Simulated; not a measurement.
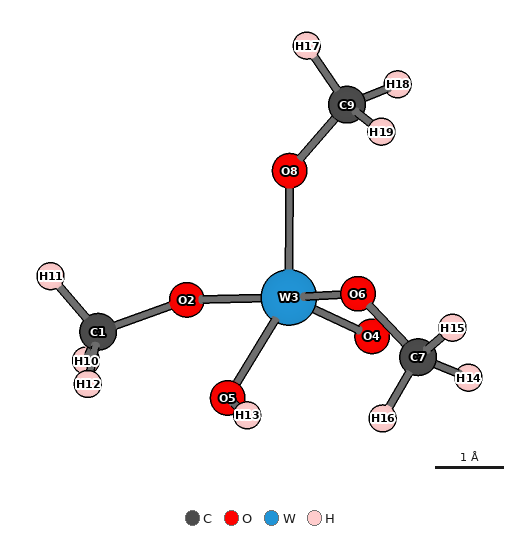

*The input geometry (ball-and-stick view, seen at a tilt; atoms are numbered from 1 in the order of the input). Sticks mark near contacts.*

## Run report: C₃H₁₀O₅W, molecular dynamics (part 1 of 2)

- system: C₃H₁₀O₅W, SMILES C[O][W](=[O])([OH])([O]C)[O]C
- method: RKS PBE/def2-SVP

The geometry comes from this level: PBE0-D4/def2-TZVP. Figures and captions count atoms from 1; the log counts them from 0 in places.

**Output**
```
Functional definition: PBE
  name "PBE"
  cite "Perdew, Burke & Ernzerhof, Phys. Rev. Lett. 77, 3865 (1996) doi:10.1103/PhysRevLett.77.3865"
  parent pbe
  parameter kappa = 0.804
  parameter beta = 0.06672455060314922
  exchange = pbe_x(kappa = kappa, mu = beta*pi^2/3)
  correlation = pbe_c(beta = beta)
2076 factors; their error is unknown
mean field evaluation 1: about -15285.9246 eV, gradient 1.2e2 eV
mean field evaluation 2: about -15040.8235 eV, gradient 3.4e2 eV
mean field evaluation 4: about -15312.1654 eV, gradient 4.6e1 eV
mean field evaluation 8: about -15316.0654 eV, gradient 1.5e0 eV
mean field evaluation 16: about -15315.9880 eV, gradient 3.2e-2 eV
mean field -15315.98798923 eV, -562.8521770546 hartree, gradient 2.3e-5 eV, S^2 0.000000; 0 other end points of the search recorded, 0 dependent functions left out
the calculation of the forces begins
reference -15315.98805455 eV, -562.8521794553 hartree; 41, 41 occupied and 153, 153 virtual orbitals, 2076 factors
md step     0: t =     0.00 fs  T =   947.4 K  F+E_penalty+E_count = -15315.98798923 eV  E_kin = 2.326680 eV  (37 SCF iters)
these checks for a lower state are left out or cut short: starts, cluster_reference, orbital_swaps, neighbouring_geometries, increment
2076 factors; their error is unknown
mean field evaluation 32: about -15315.9683 eV, gradient 1.5e-5 eV
mean field -15315.96827277 eV, -562.8514524882 hartree, gradient 1.5e-5 eV, S^2 0.000000; 0 other end points of the search recorded, 0 dependent functions left out
the calculation of the forces begins
reference -15315.96833797 eV, -562.8514548843 hartree; 41, 41 occupied and 153, 153 virtual orbitals, 2076 factors
md step     1: t =     0.50 fs  T =   950.2 K  F+E_penalty+E_count = -15315.96827277 eV  E_kin = 2.333552 eV  (35 SCF iters)
[... from here on the SCF iterations and repeated set-up lines of each step are left out, up to the last step ...]
md step     2: t =     1.00 fs  T =   968.5 K  F+E_penalty+E_count = -15315.89430607 eV  E_kin = 2.378691 eV  (35 SCF iters)
md step     3: t =     1.50 fs  T =   947.8 K  F+E_penalty+E_count = -15315.78739073 eV  E_kin = 2.327733 eV  (35 SCF iters)
md step     4: t =     2.00 fs  T =   947.3 K  F+E_penalty+E_count = -15315.66778829 eV  E_kin = 2.326452 eV  (35 SCF iters)
md step     5: t =     2.50 fs  T =   906.5 K  F+E_penalty+E_count = -15315.53885042 eV  E_kin = 2.226290 eV  (35 SCF iters)
md step     6: t =     3.00 fs  T =   816.6 K  F+E_penalty+E_count = -15315.40143081 eV  E_kin = 2.005462 eV  (35 SCF iters)
md step     7: t =     3.50 fs  T =   737.7 K  F+E_penalty+E_count = -15315.25621627 eV  E_kin = 1.811831 eV  (35 SCF iters)
md step     8: t =     4.00 fs  T =   655.8 K  F+E_penalty+E_count = -15315.11815962 eV  E_kin = 1.610626 eV  (36 SCF iters)
md step     9: t =     4.50 fs  T =   608.2 K  F+E_penalty+E_count = -15315.00215267 eV  E_kin = 1.493820 eV  (35 SCF iters)
md step    10: t =     5.00 fs  T =   555.3 K  F+E_penalty+E_count = -15314.90701688 eV  E_kin = 1.363764 eV  (36 SCF iters)
md step    11: t =     5.50 fs  T =   518.0 K  F+E_penalty+E_count = -15314.83393726 eV  E_kin = 1.272138 eV  (35 SCF iters)
md step    12: t =     6.00 fs  T =   512.0 K  F+E_penalty+E_count = -15314.78684591 eV  E_kin = 1.257506 eV  (37 SCF iters)
md step    13: t =     6.50 fs  T =   511.2 K  F+E_penalty+E_count = -15314.76650281 eV  E_kin = 1.255534 eV  (35 SCF iters)
md step    14: t =     7.00 fs  T =   495.6 K  F+E_penalty+E_count = -15314.77289342 eV  E_kin = 1.217078 eV  (36 SCF iters)
md step    15: t =     7.50 fs  T =   536.4 K  F+E_penalty+E_count = -15314.80346196 eV  E_kin = 1.317404 eV  (37 SCF iters)
md step    16: t =     8.00 fs  T =   565.4 K  F+E_penalty+E_count = -15314.85380001 eV  E_kin = 1.388657 eV  (38 SCF iters)
md step    17: t =     8.50 fs  T =   582.6 K  F+E_penalty+E_count = -15314.91364116 eV  E_kin = 1.430776 eV  (38 SCF iters)
md step    18: t =     9.00 fs  T =   624.9 K  F+E_penalty+E_count = -15314.96960570 eV  E_kin = 1.534724 eV  (38 SCF iters)
md step    19: t =     9.50 fs  T =   658.8 K  F+E_penalty+E_count = -15315.02365216 eV  E_kin = 1.617966 eV  (37 SCF iters)
md step    20: t =    10.00 fs  T =   695.1 K  F+E_penalty+E_count = -15315.08168783 eV  E_kin = 1.707135 eV  (42 SCF iters)
md step    21: t =    10.50 fs  T =   715.8 K  F+E_penalty+E_count = -15315.15264110 eV  E_kin = 1.758048 eV  (36 SCF iters)
md step    22: t =    11.00 fs  T =   765.9 K  F+E_penalty+E_count = -15315.22323806 eV  E_kin = 1.881010 eV  (36 SCF iters)
md step    23: t =    11.50 fs  T =   759.6 K  F+E_penalty+E_count = -15315.27294171 eV  E_kin = 1.865501 eV  (35 SCF iters)
md step    24: t =    12.00 fs  T =   775.2 K  F+E_penalty+E_count = -15315.30095324 eV  E_kin = 1.903954 eV  (36 SCF iters)
md step    25: t =    12.50 fs  T =   791.5 K  F+E_penalty+E_count = -15315.30406094 eV  E_kin = 1.943996 eV  (36 SCF iters)
md step    26: t =    13.00 fs  T =   761.9 K  F+E_penalty+E_count = -15315.28523126 eV  E_kin = 1.871278 eV  (36 SCF iters)
md step    27: t =    13.50 fs  T =   770.2 K  F+E_penalty+E_count = -15315.24612732 eV  E_kin = 1.891597 eV  (36 SCF iters)
md step    28: t =    14.00 fs  T =   749.1 K  F+E_penalty+E_count = -15315.19239008 eV  E_kin = 1.839843 eV  (35 SCF iters)
md step    29: t =    14.50 fs  T =   680.0 K  F+E_penalty+E_count = -15315.12846740 eV  E_kin = 1.670094 eV  (36 SCF iters)
these checks for a lower state are left out or cut short: starts, cluster_reference, orbital_swaps, neighbouring_geometries, increment
2076 factors; their error is unknown
mean field -15315.06510277 eV, -562.8182616027 hartree, gradient 2.1e-5 eV, S^2 0.000000; 0 other end points of the search recorded, 0 dependent functions left out
the calculation of the forces begins
reference -15315.06516872 eV, -562.8182640264 hartree; 41, 41 occupied and 153, 153 virtual orbitals, 2076 factors
2076 factors; their error is unknown
mean field evaluation 288: about -15315.0651 eV, gradient 6.0e-4 eV
mean field -15315.06510277 eV, -562.8182616027 hartree, gradient 2.1e-5 eV, S^2 0.000000; 1 other end points of the search recorded, 0 dependent functions left out
the calculation of the forces begins
reference -15315.06516872 eV, -562.8182640264 hartree; 41, 41 occupied and 153, 153 virtual orbitals, 2076 factors
md step    30: t =    15.00 fs  T =   642.4 K  F+E_penalty+E_count = -15315.06510277 eV  E_kin = 1.577602 eV  (42 SCF iters)
```

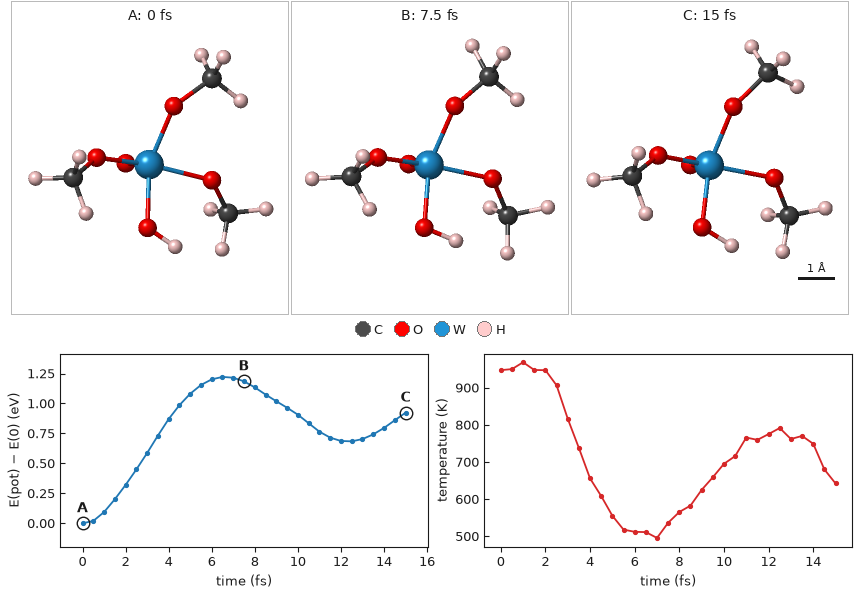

*Frames of the molecular dynamics (ball-and-stick, seen at a tilt) above the curves, on which the letters mark them.*

The trajectory kept here has 31 frames over 15 fs. The temperature starts at 947 K, ranges from 496 to 969 K and averages 692 K over the second half. The potential energy ends 0.923 eV above its first value. After an unweighted best fit of the last frame on the first, the root-mean-square displacement is 0.20 Å, and H19 has moved furthest (0.45 Å).

```
Total energy: -15315.06516872 eV, -562.8182640264 hartree
Atom 0 at     3.015581    -0.768007    -1.211718 Å, force    -0.207192     0.379665    -0.133881 eV/Å
Atom 1 at     1.723179    -1.085305    -0.721770 Å, force     1.085303    -0.699382    -0.911494 eV/Å
Atom 2 at     0.051030    -0.350345    -0.376145 Å, force    -3.024770    -0.925349    -0.050364 eV/Å
Atom 3 at    -1.183125    -1.205175    -1.326983 Å, force     2.095289     0.693970     0.672254 eV/Å
Atom 4 at     0.942547     1.101559    -1.385467 Å, force    -2.361331     1.801049     0.818811 eV/Å
Atom 5 at    -1.408526     0.821930     0.337761 Å, force     1.120962     1.006866    -1.281287 eV/Å
Atom 6 at    -2.342663     1.610607    -0.423281 Å, force    -0.402071    -2.615395    -0.304562 eV/Å
Atom 7 at     0.195571    -0.999956     1.399148 Å, force    -1.108756     0.089454     0.884739 eV/Å
Atom 8 at    -0.645541    -1.248041     2.545029 Å, force    -1.531814    -0.005394    -1.066344 eV/Å
Atom 9 at     3.299680    -1.424145    -2.094872 Å, force    -0.114611     0.066143     0.866454 eV/Å
Atom 10 at     3.738115    -0.851305    -0.324661 Å, force    -0.393465     0.207783    -1.121993 eV/Å
Atom 11 at     2.919373     0.283641    -1.658849 Å, force     0.438972    -0.669260     0.697374 eV/Å
Atom 12 at     0.335020     1.919792    -1.279471 Å, force     1.275325    -1.169622    -0.452432 eV/Å
Atom 13 at    -2.927529     0.922985    -1.149653 Å, force     0.566844     0.486723     0.702747 eV/Å
Atom 14 at    -3.076546     1.986368     0.291232 Å, force    -0.290983     0.730376     0.195880 eV/Å
Atom 15 at    -1.913218     2.369564    -1.096534 Å, force     0.407314     0.527047     0.218258 eV/Å
Atom 16 at    -0.020429    -0.984944     3.432370 Å, force    -0.533841    -0.470269     0.008473 eV/Å
Atom 17 at    -1.092467    -2.300903     2.471114 Å, force     1.145374     0.500899     0.449102 eV/Å
Atom 18 at    -1.683263    -0.686873     2.543963 Å, force     1.833448     0.064696    -0.191737 eV/Å
Dipole moment:     0.169793     0.399536     0.298881 e Å
```

**Trajectory as extended XYZ (Å, eV, eV/Å), 11 of the 31 frames kept, from step=0 to step=30**
```
19
Properties=species:S:1:pos:R:3:forces:R:3 step=0 time_fs=0.0 energy=-15315.98799 temperature=947.4
C     3.0251   -0.7212   -1.1583   -0.3157  -0.2006   0.1015
O     1.7411   -1.0806   -0.7554    0.5702  -0.3312  -0.1631
W     0.0552   -0.3827   -0.3644    0.5733   0.3632   0.4493
O    -0.9770   -1.3077   -1.3452   -0.9824  -0.8174  -0.9100
O     0.7343    1.1339   -1.3571    0.5010  -0.1870  -0.3749
O    -1.2517    0.8647    0.2680   -0.2545   0.2881   0.2837
C    -2.2524    1.5452   -0.4282    0.2124  -0.1410   0.2874
O     0.0830   -1.0256    1.3965    0.0932  -0.2283   0.5385
C    -0.8204   -1.0752    2.4655    0.3116  -0.0558  -0.2089
H     3.3751   -1.4165   -1.9257    0.2586  -0.3570  -0.4269
H     3.7093   -0.7588   -0.3052    0.4203  -0.0031   0.4330
H     3.0075    0.2956   -1.5646    0.0093   0.5680  -0.2267
H     0.2779    1.9724   -1.2650   -0.3394   0.7281   0.0427
H    -2.8508    0.8520   -1.0302   -0.3611  -0.3411  -0.3556
H    -2.9006    2.0612    0.2852   -0.3942   0.3207   0.3298
H    -1.8305    2.3033   -1.1037    0.2028   0.4133  -0.3798
H    -0.2636   -1.0489    3.4051    0.2454   0.0101   0.5615
H    -1.4048   -1.9987    2.4205   -0.3551  -0.4987   0.0263
H    -1.4984   -0.2168    2.4187   -0.3959   0.4696  -0.0078
19
Properties=species:S:1:pos:R:3:forces:R:3 step=3 time_fs=1.5 energy=-15315.78739 temperature=947.8
C     3.0122   -0.7404   -1.1755    0.7721   1.6226   1.2190
O     1.7481   -1.0717   -0.7522   -0.0537  -0.6172  -0.2826
W     0.0552   -0.3816   -0.3662    0.5482   0.3750   0.7763
O    -0.9959   -1.2902   -1.3388   -0.9466  -0.9236  -1.0367
O     0.7549    1.1321   -1.3622    0.6378  -0.8383  -0.3062
O    -1.2699    0.8509    0.2758    0.1050   0.4590  -0.0944
C    -2.2658    1.5544   -0.4350    0.3905  -1.3351   0.2936
O     0.0845   -1.0238    1.4009    0.6295  -0.1305  -0.0404
C    -0.7951   -1.0942    2.4625   -0.1867   1.4549   0.7639
H     3.3816   -1.4182   -1.9389    0.2709  -0.4886  -0.5981
H     3.6993   -0.7476   -0.2731   -0.1039  -0.1784  -0.5860
H     3.0161    0.3413   -1.5311   -0.0183  -0.7031  -0.0773
H     0.2765    1.9355   -1.2172   -0.6727   1.4430   0.1029
H    -2.8765    0.8107   -1.0060   -0.0346   0.4372  -0.1247
H    -2.8457    2.0587    0.3133   -1.0819   0.6378   0.6753
H    -1.8470    2.3347   -1.0753    0.2967   0.3389  -0.6819
H    -0.2511   -1.0766    3.4331    0.1714   0.2833  -0.0073
H    -1.2763   -2.0649    2.4610   -1.0292  -0.6098  -0.1522
H    -1.4855   -0.1677    2.4127    0.3056  -1.2272   0.1569
19
Properties=species:S:1:pos:R:3:forces:R:3 step=6 time_fs=3.0 energy=-15315.40143 temperature=816.6
C     3.0032   -0.7595   -1.1934    1.6012   2.2758   1.5494
O     1.7538   -1.0653   -0.7495   -0.5536  -0.8944  -0.4253
W     0.0548   -0.3798   -0.3681    0.4244   0.2172   0.9290
O    -1.0195   -1.2742   -1.3323   -0.7638  -0.9010  -1.0229
O     0.7777    1.1276   -1.3686   -0.2448   0.2757   0.0741
O    -1.2859    0.8391    0.2821    0.3270   0.6982  -0.4812
C    -2.2803    1.5619   -0.4440   -0.0146  -1.8427   0.9093
O     0.0875   -1.0223    1.4063    1.1916  -0.0175  -0.7014
C    -0.7686   -1.1124    2.4595   -0.7226   0.9817   1.7594
H     3.4041   -1.4355   -1.9670   -0.0369  -0.1127  -0.1744
H     3.6804   -0.7321   -0.2594   -0.1714  -0.4192  -1.0269
H     3.0244    0.3626   -1.4919   -0.0619  -1.2538  -0.2789
H     0.2638    1.9285   -1.1729    0.0385   0.3841  -0.1662
H    -2.9018    0.7717   -0.9986    0.3276   1.1955   0.1648
H    -2.8152    2.0628    0.3576   -1.0856   0.3884   0.2052
H    -1.8737    2.3735   -1.0558    0.3373   0.1258  -0.7697
H    -0.2360   -1.1077    3.4617    0.0963   0.5139  -0.5332
H    -1.1731   -2.1507    2.4959   -1.0426   0.3784  -0.3028
H    -1.4538   -0.1424    2.4065    0.3538  -1.9934   0.2916
```

Time and hardware: the run behind this (19 atoms in its input) took 35 s of wall time on one NVIDIA H100 GPU, with 4 threads of AMD EPYC 7R13. Command: `dft run in.yaml --threads 4 --pin off --events-out ev --progress --plain --max-ram 66560MiB --backend cuda --devices 0, --max-vram 37GiB`. The host and GPU were shared, so the time is rough. The program was a development build.
